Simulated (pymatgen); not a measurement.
# Site occupancy in a powder pattern: Na for K in KIO₃

KIO₃, trigonal, space group R3c (No. 161), with a = 6.281 Å and c = 15.409 Å (computed by DFT). Kinematic patterns for Ag Kα radiation (0.5609 Å), with 5 %, 10 % and 20 % of the K atoms replaced at random by Na. Each pattern is scaled to its strongest line.

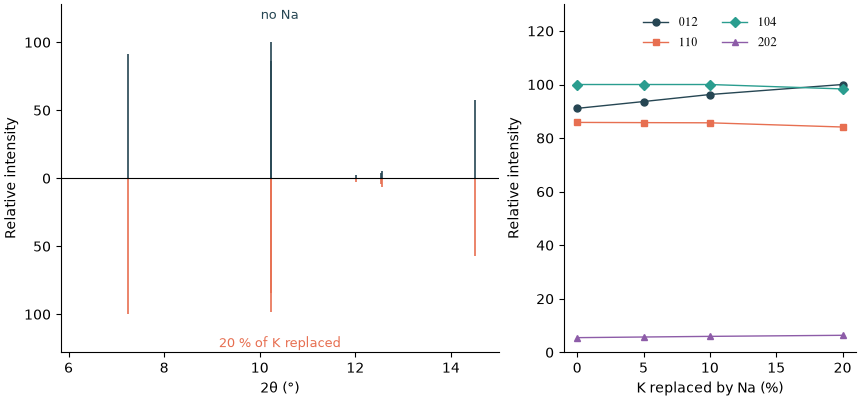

(012) at 7.24° changes most, from 91 % of the strongest line to 100 %. Na has 11 electrons, K 19, so the site scatters X-rays less strongly, and lines in which it adds to or cancels the other atoms grow or fade. The cell was kept fixed, so the lines stay where they are; in a real solid solution the lattice constants would change too and shift them. The structure is taken as given: this run doesn't tell whether it is the form that the compound takes at room conditions.

Wall times of the underlying runs (pymatgen, X-ray powder pattern, KIO3): 4 runs, 0.93 to 1.2 s each, on 1 thread of Intel Xeon 6975P-C (Granite Rapids), shared host.
